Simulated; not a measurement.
## V_Rh in MgRh2O4 (Fd-3m), charge 0

How does the lattice of MgRh2O4 (Fd-3m) respond to V_Rh at charge 0, and which states lie at the filling edge? The model is a cell of 56 host atoms with 1 Rh taken out.

Main program and level: unnamed code; plane-wave PAW DFT, PBEsol; relaxation and single points of a defect supercell.

### 1. The structure

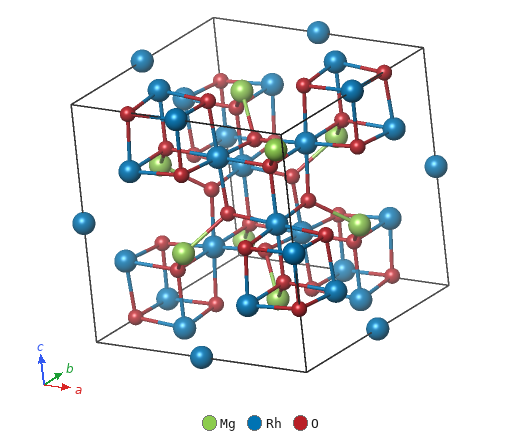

The starting structure, seen slightly off an axis (magnesium green, rhodium blue, oxygen red). Bonds to atoms that aren't drawn are left out. Some periodic images of atoms are drawn too.

The cell holds 55 atoms: 8 Mg, 15 Rh and 32 O. Cell: a = 8.527 Å, b = 8.527 Å, c = 8.527 Å, α = 90.0°, β = 90.0°, γ = 90.0°. It derives from MgRh2O4 (space group Fd-3m). Nearest the centre at fractional (0.375, 0.125, 0.375): O41 at 2.04 Å, O44 at 2.04 Å, O54 at 2.04 Å, O36 at 2.04 Å, O28 at 2.04 Å, O32 at 2.04 Å, Rh10 at 3.01 Å, Rh16 at 3.01 Å.

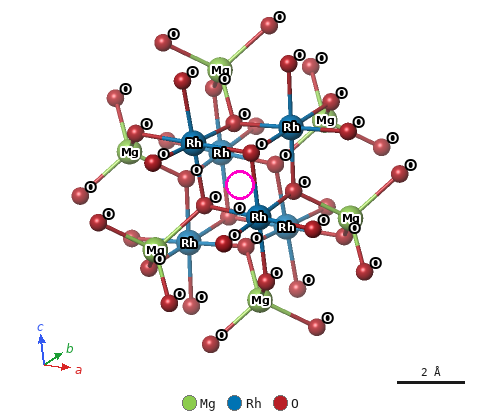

The atoms within 5 Å of the centre. A ring marks the centre wherever it is empty.

The host's dielectric constants go in as inputs: 7.23 for the electrons alone, 10.77 with the ions, computed on the host (DFPT, PBEsol).

The cell's shortest repeat is 8.5 Å.

Spin is on, and the cell's moment is fixed at 3 μB.

### 2. Relaxation, PBEsol

Random displacements of about 0.05 Å break the site symmetry at the start, so that the relaxation can reach a distorted minimum if there is one. Forces are taken at the zone centre alone. The moment is locked at 3 μB to get this spin state; other moments, where tried, are runs of their own.

File q0_M3.relax/input.yaml:

```yaml
crystal:
  lattice:
    - [8.52662362, 0.0, 0.0]
    - [0.0, 8.52662362, 0.0]
    - [0.0, 0.0, 8.52662362]
  atoms:
    - { symbol: Mg, position: [0.25, 0.25, 0.75] }
    - { symbol: Mg, position: [0.25, 0.75, 0.25] }
    - { symbol: Mg, position: [0.75, 0.25, 0.25] }
    - { symbol: Mg, position: [0.75, 0.75, 0.75] }
    - { symbol: Mg, position: [0.0, 0.0, 0.5] }
    - { symbol: Mg, position: [0.0, 0.5, 0.0] }
    - { symbol: Mg, position: [0.5, 0.0, 0.0] }
    - { symbol: Mg, position: [0.5, 0.5, 0.5] }
    - { symbol: Rh, position: [0.375, 0.375, 0.125] }
    - { symbol: Rh, position: [0.375, 0.875, 0.625] }
    - { symbol: Rh, position: [0.875, 0.375, 0.625] }
    - { symbol: Rh, position: [0.875, 0.875, 0.125] }
    - { symbol: Rh, position: [0.375, 0.625, 0.875] }
    - { symbol: Rh, position: [0.875, 0.125, 0.875] }
    - { symbol: Rh, position: [0.875, 0.625, 0.375] }
    - { symbol: Rh, position: [0.125, 0.375, 0.375] }
    - { symbol: Rh, position: [0.125, 0.875, 0.875] }
    - { symbol: Rh, position: [0.625, 0.375, 0.875] }
    - { symbol: Rh, position: [0.625, 0.875, 0.375] }
    - { symbol: Rh, position: [0.125, 0.125, 0.125] }
    - { symbol: Rh, position: [0.125, 0.625, 0.625] }
    - { symbol: Rh, position: [0.625, 0.125, 0.625] }
    - { symbol: Rh, position: [0.625, 0.625, 0.125] }
    - { symbol: O, position: [0.11403531, 0.38596469, 0.61403531] }
    - { symbol: O, position: [0.11403531, 0.88596469, 0.11403531] }
    - { symbol: O, position: [0.61403531, 0.38596469, 0.11403531] }
    - { symbol: O, position: [0.61403531, 0.88596469, 0.61403531] }
    - { symbol: O, position: [0.13596469, 0.13596469, 0.36403531] }
    - { symbol: O, position: [0.13596469, 0.63596469, 0.86403531] }
    - { symbol: O, position: [0.63596469, 0.13596469, 0.86403531] }
    - { symbol: O, position: [0.63596469, 0.63596469, 0.36403531] }
    - { symbol: O, position: [0.36403531, 0.36403531, 0.36403531] }
    - { symbol: O, position: [0.36403531, 0.86403531, 0.86403531] }
    - { symbol: O, position: [0.86403531, 0.36403531, 0.86403531] }
    - { symbol: O, position: [0.86403531, 0.86403531, 0.36403531] }
    - { symbol: O, position: [0.36403531, 0.13596469, 0.13596469] }
    - { symbol: O, position: [0.36403531, 0.63596469, 0.63596469] }
    - { symbol: O, position: [0.86403531, 0.13596469, 0.63596469] }
    - { symbol: O, position: [0.86403531, 0.63596469, 0.13596469] }
    - { symbol: O, position: [0.38596469, 0.38596469, 0.88596469] }
    - { symbol: O, position: [0.38596469, 0.88596469, 0.38596469] }
    - { symbol: O, position: [0.88596469, 0.38596469, 0.38596469] }
    - { symbol: O, position: [0.88596469, 0.88596469, 0.88596469] }
    - { symbol: O, position: [0.38596469, 0.11403531, 0.61403531] }
    - { symbol: O, position: [0.38596469, 0.61403531, 0.11403531] }
    - { symbol: O, position: [0.88596469, 0.11403531, 0.11403531] }
    - { symbol: O, position: [0.88596469, 0.61403531, 0.61403531] }
    - { symbol: O, position: [0.13596469, 0.36403531, 0.13596469] }
    - { symbol: O, position: [0.13596469, 0.86403531, 0.63596469] }
    - { symbol: O, position: [0.63596469, 0.36403531, 0.63596469] }
    - { symbol: O, position: [0.63596469, 0.86403531, 0.13596469] }
    - { symbol: O, position: [0.11403531, 0.11403531, 0.88596469] }
    - { symbol: O, position: [0.11403531, 0.61403531, 0.38596469] }
    - { symbol: O, position: [0.61403531, 0.11403531, 0.38596469] }
    - { symbol: O, position: [0.61403531, 0.61403531, 0.88596469] }
  host:
    repeats: [1, 1, 1]
    atoms:
      - { symbol: Mg, position: [0.25, 0.25, 0.75] }
      - { symbol: Mg, position: [0.25, 0.75, 0.25] }
      # ... 54 more atoms of the perfect host
basis:
  ecutwfc: 420
  xc_grid: 2
hamiltonian:
  xc: pbesol
kpoints:
  mp_grid: { grid: [1, 1, 1] }
magnetization:
  spin_polarized: true
  initial_magnetization: 3
  spin_locking: { lock_magnetization: hard }
scf:
  occupations: { method: fixed }
  max_iter: 60
output:
  forces: true
  charged_corrections:
    epsilon: 7.23
    static_epsilon: 10.77
    defect_position: [0.375, 0.125, 0.375]
relax:
  f_tol: 0.02
  max_steps: 80
  random_displacement: { amplitude: 0.05, seed: 7330 }
checkpoint:
  write: "../q0_M3.relax.run"
  compress: false
  write_wavefunctions: true
  write_every: 100000
```

The run is started by

```console
> dft run input.yaml --threads 4 --pin off --max-ram 6594MiB --backend cpu --events-out ev --progress --plain --runs-dir out
```

Numbers of over 12 decimals in the logs are rounded to 6 here.

The log of the run:

```text
[... repeated set-up lines and file paths are left out, and long positions are rounded to six places ...]
Engine: dft, aarch64-unknown-linux-gnu
Pseudopotentials: kind: paw
Pseudopotential: Mg, paw, valence charge 10, recommended cutoff 420 eV (normal), Mg.paw
Pseudopotential: Rh, paw, valence charge 17, recommended cutoff 420 eV (normal), Rh.paw
Pseudopotential: O, paw, valence charge 6, recommended cutoff 420 eV (normal), O.paw
Functional definition: PBEsol
  exchange = pbesol_x
  correlation = pbesol_c
Crystal: 55 atoms, lattice volume = 619.914 Å³
Basis set: ecut = 420 eV, 12149 PW (Γ), exchange–correlation on 120×120×120 points (8 copies of the dense FFT grid, shifted against one another)
Bands: 320, of which v1, the nominal top of the filled ones, is band 264 counted from 1 (263 counted from 0)
Symmetry: 1 space group operations
k-points: 1
Non-local potential: Mg, projectors of the file, l = 0: 3, l = 1: 2, l = 2: 1
Non-local potential: Rh, projectors of the file, l = 0: 3, l = 1: 2, l = 2: 2, l = 3: 1
Non-local potential: O, projectors of the file, l = 0: 2, l = 1: 2, l = 2: 1
PAW form: soft (Blöchl's): semilocal exchange-correlation on the pseudo side does not see the compensation charge
PAW frozen core: Mg, regenerated for the run's functional, and the local potential with it (the file was generated under x = pbe(κ = 0.804, μ = 0.219515), c = pbe(β = 0.066725))
PAW frozen core: Rh, regenerated for the run's functional, and the local potential with it (the file was generated under x = pbe(κ = 0.804, μ = 0.219515), c = pbe(β = 0.066725))
PAW frozen core: O, regenerated for the run's functional, and the local potential with it (the file was generated under x = pbe(κ = 0.804, μ = 0.219515), c = pbe(β = 0.066725))
PAW one-centre angular grid: Mg, 110 points (default); XC on 64 Gauss nodes
PAW one-centre angular grid: Rh, 590 points (default); XC on 64 Gauss nodes
PAW one-centre angular grid: O, 110 points (default); XC on 64 Gauss nodes
Initial density: superposition of atomic densities (chi_scale 0.1, normalization cell, long waves kept (reshape's long-wave potential 0.31 eV rms))
Starting moments: Σ|m| = 3 μB on 55 of 55 sites
Initial wavefunctions: pseudopotential atomic-orbital guess
Functional: x = pbesol(κ = 0.804, μ = 0.123457), c = pbesol(β = 0.046)
SCF iter   1: F=—  HF=-128316.703660 eV  |F-HF|=—  |Δ(HF+E_count)|=         —  Δρ=6.85e-2 (↑6.67e-2 ↓6.85e-2)  dr2=3.57e1  dr2_m=7.37e-1  M=3.000 μB ∫|m|=3.148 μB  β_m=0.30  ethr=3.10e-3  ⟨swp⟩=5.0  Hψ=2154  notcnv=0  defer=104
preconditioner: auto → Resta (q_TF=auto, 2.655 Å⁻¹)  ε∞=7.7  [insulator: Δε(μ)=0.020 eV  Ē_g=10.684 eV  n_scr=178 (ndim 8)  ℏωp=27.6 eV  f_vac=0.002  ε∞_Penn≈7.7]
[...]
relax step   1: F+E_penalty+E_count = -128310.31305024 eV  Δ(F+E_penalty+E_count) = +0.000e0 eV  max|allowed force component| = 2.690e0 eV/Å  Δτ_max = 0.0000 Å  (20 SCF iters, dr2 threshold 1.00e-5 eV, accepted)
[...]
Starting moments: Σ|m| = 3 μB on 55 of 55 sites; this step starts from the density that it was given
[...]
Step failed. What follows is not a result of the run: it is the report of the last solve that finished, which converged after 20 SCF iterations.
Magnetization: 3.0000 μB (265.0000 up, 262.0000 down)
Absolute magnetization: 3.1799 μB (∫|ρ↑−ρ↓|, with the PAW one-centre terms)
Spin contamination: 0.0062 ħ² per cell (⟨S²⟩ above its minimum at these occupations)
Per-site moments (μB) at R_I (Å): [(-8.85557281080975e-6, 0.813106), (0.000189948, 0.809252), (9.892889404057563e-5, 0.809602), [... 52 left out ...]
Free energy (F): -128310.313050 eV
Harris-Foulkes:  -128310.313051 eV  (|F-HF|=3.16e-7)
Internal energy: -128310.313050 eV  (E = F + TS)
E sigma→0 (E₀):  -128310.313050 eV
Fermi energy:    11.565358 (↑ 11.648660, ↓ 11.458085) eV
--- Per-component energies (eV) ---
  E_band       = -5969.351865
  E_kinetic    = 14779.496906
  E_local      = -58844.774625  (includes V_loc(G=0)·N_el)
  E_nonlocal   = 7681.858877
  E_hartree    = 21632.666134
  E_xc         = -5845.981647
  E_vxc        = -7427.655841  (∫ρ·V_xc dr)
  E_paw        = -59980.540919  (= ΣΔE_a)
  E_vpaw       = -5423.695064  (= ΣTr[D̂ρ^β])
  E_aug_tail   = 0.094650  (compensation charges beyond the density's cutoff)
  E_ewald      = -47738.875534
  E_core_change = 5.743107  (= ΣΔE_core)
  E_smearing   = -0.000000  (= −TS)
  E_closure    = -0.000000  (closes the sum)
  Σ components = -128310.313050   (vs F -128310.313050, Δ=0.00e0)
--- Forces (eV/Å), atoms counted from 1 ---
  atom   1  Mg    -0.06620760    -0.38476648    -0.18331126
  atom   2  Mg     0.51388655     0.96924813     0.38777030
  [... 7 atoms left out ...]
  atom  10  Rh    -1.34838109     0.52443057    -1.62615264
  [... 5 atoms left out ...]
  atom  16  Rh     0.51137066    -2.46697817    -0.66685621
  [... 2 atoms left out ...]
  atom  19  Rh    -1.17938575     2.68976790     0.23129098
  atom  20  Rh     2.59315014    -0.99891975     1.79127160
  [... 7 atoms left out ...]
  atom  28  O     -1.57609457     0.74445062    -0.34261646
  [... 3 atoms left out ...]
  atom  32  O     -0.20215928     1.53278750    -1.38527915
  [... 3 atoms left out ...]
  atom  36  O     -0.90439640     0.83050551    -1.41968200
  [... 4 atoms left out ...]
  atom  41  O      0.46141733    -1.92335309     0.77239460
  [... 2 atoms left out ...]
  atom  44  O      1.02887534    -0.15230455     1.57905091
  [... 9 atoms left out ...]
  atom  54  O      1.74178008    -0.71664612     0.55863134
  [... 1 atom left out ...]
  max |Σ_I F_I| component: 1.66e-4 eV/Å
--- Band table (eV) ---
  k-point 0 ↑: bands = ["-67.5057", "-67.4707", "-67.4459", "-67.4434", [... 312 left out ...] "19.6096", "19.6852", "19.7215", "20.1476"]
  k-point 0 ↓: bands = ["-67.3112", "-67.3103", "-67.2878", "-67.2696", [... 312 left out ...] "19.6321", "19.7070", "19.7406", "20.1882"]
End of that report.
Error: did not converge after 60 iterations: dr2 = 7.26e-3 (threshold 1.00e-4), under the density mixer `msr1`, which `scf.mixing.algorithm: auto` chose by the deck's other keys (type `scf.mixing.algorithm: msr1` to keep it); [...]
```

Elapsed: 45 s, on 4 threads of Arm Neoverse V2, shared host; peak memory 1.3 GiB.

The run stopped without converging, so none of its numbers is a property of the system.

The program's message: “Error: did not converge after 60 iterations: dr2 = 7.26e-3 (threshold 1.00e-4), under the density mixer `msr1`, which `scf.mixing.algorithm: auto` chose by the deck's other keys (type `scf.mixing.algo …”

[end of part 1 of 3]

[Logs are printed without paths, hosts, clocks, repeated set-up lines and the standing remarks that a program may print on its own settings, such as how far it seeks lower states.]

[Hosts, paths, dates, database ids (printed as entryN), source tags and the programs' standing remarks are cut or masked in the printed files.]

[A defect's name tells the site on which it was built; relaxed atoms can leave that site.]

[For some hosts the program warned that the k-mesh of the response run may be too coarse for force constants and the static dielectric constant; such warnings are not shown here.]
